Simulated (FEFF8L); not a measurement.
# EXAFS of CeIrGe₃ at the Ce K edge

CeIrGe₃ in the tetragonal space group I4mm, a = 4.418 Å and c = 10.068 Å. The EXAFS of the Ce atoms was computed with FEFF from the structure: scattering paths within 6.5 Å, amplitude factor 1. Left: the oscillations, weighted by k². Right: the size of their Fourier transform over k from 3 to 14.5 1/Å. Ticks at the foot mark the neighbours' distances.

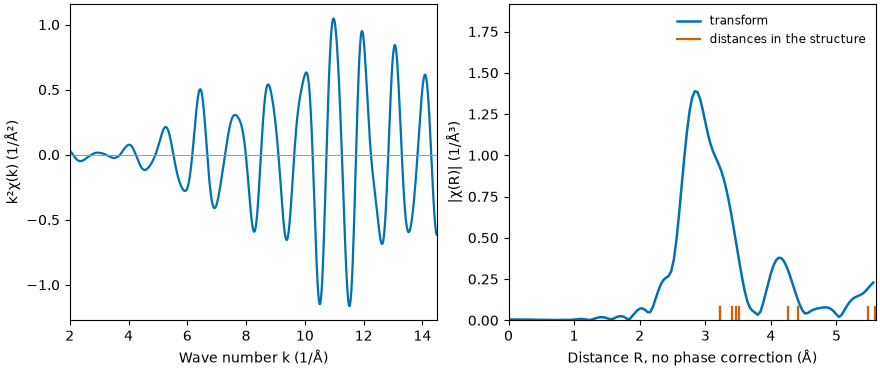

The nearest neighbours are eight Ge at 3.22 to 3.23 Å, one Ir at 3.41 Å, four Ge at 3.47 Å and four Ir at 3.52 Å. The transform's peaks needn't stand at these distances: no phase correction is made, shells interfere, scattering over several neighbours adds peaks of its own, and a heavy neighbour alone can give two peaks. Thermal motion is put in for 77 K by a Debye model, whose Debye temperature of 230 K is assumed. As all pairs share one Debye temperature, stiff bonds come out too soft and soft ones too stiff. The cell is a computed one, so distances may differ a little from measured ones.

Cost of the run (FEFF8L, EXAFS paths, CeGe3Ir, core hole full): 16 s of wall time on 1 thread of Arm Neoverse N1, shared host.
